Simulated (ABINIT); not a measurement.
# Band structures of LiBr, KBr and RbBr

LiBr, KBr and RbBr in one structure type (Fm3̄m), each calculated in ABINIT with the PBE functional. They differ in one element alone, Li, K and Rb, which stand in one column of the periodic table. Each panel has its zero at its own valence-band top.

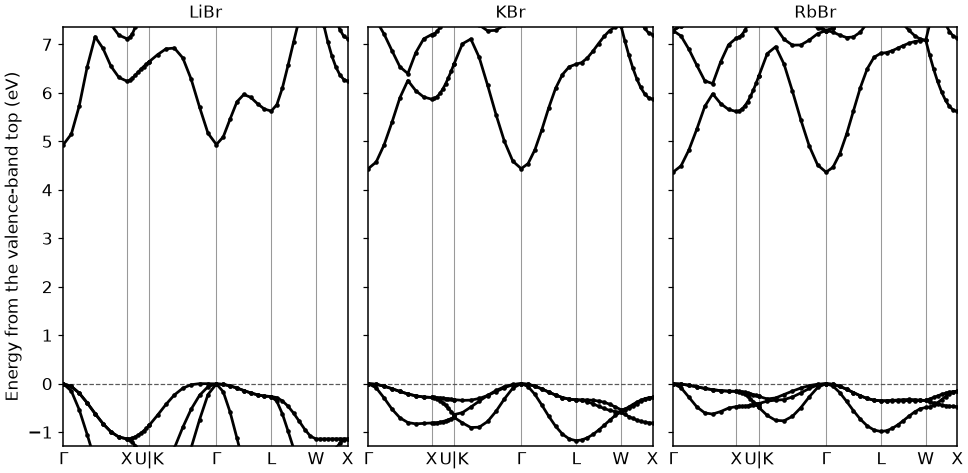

```
compound  a (Å)  gap on the path (eV)           kind                                     valence top  conduction bottom
    LiBr   5.50                  4.93  nearly direct  between Γ and K (about 25 % of the way from Γ)                  Γ
     KBr   6.60                  4.44         direct                                               Γ                  Γ
    RbBr   6.85                  4.36         direct                                               Γ                  Γ
```

From LiBr to RbBr the gap falls at each step, from 4.93 to 4.36 eV. LiBr is nearly direct, KBr is direct and RbBr is direct. Spin–orbit coupling is left out, which matters most for the heaviest of them.

Wall times in the study that this comes from, which may hold more runs than are used here (ABINIT, PBE, 2 atoms), on shared hosts:

| run | formula | k-mesh | cutoff | hardware | wall time |
| --- | --- | --- | --- | --- | --- |
| SCF | LiBr | 6×6×6 | 33 Ha | 8 MPI ranks of Arm Neoverse N1 | 6.3 s |
| bands | LiBr | – | 33 Ha | 8 MPI ranks of Arm Neoverse N1 | 7.9 s |
| SCF | KBr | 6×6×6 | 33 Ha | 4 MPI ranks of Arm Neoverse V2 | 9 s |
| bands | KBr | – | 33 Ha | 4 MPI ranks of Arm Neoverse V2 | 19 s |
| SCF | RbBr | 6×6×6 | 19 Ha | 4 MPI ranks of Arm Neoverse V1 | 5.7 s |
| bands | RbBr | – | 19 Ha | 4 MPI ranks of Arm Neoverse V1 | 8.7 s |

Each time is that of one step. Some steps read the files of earlier runs, which need not all be listed here.
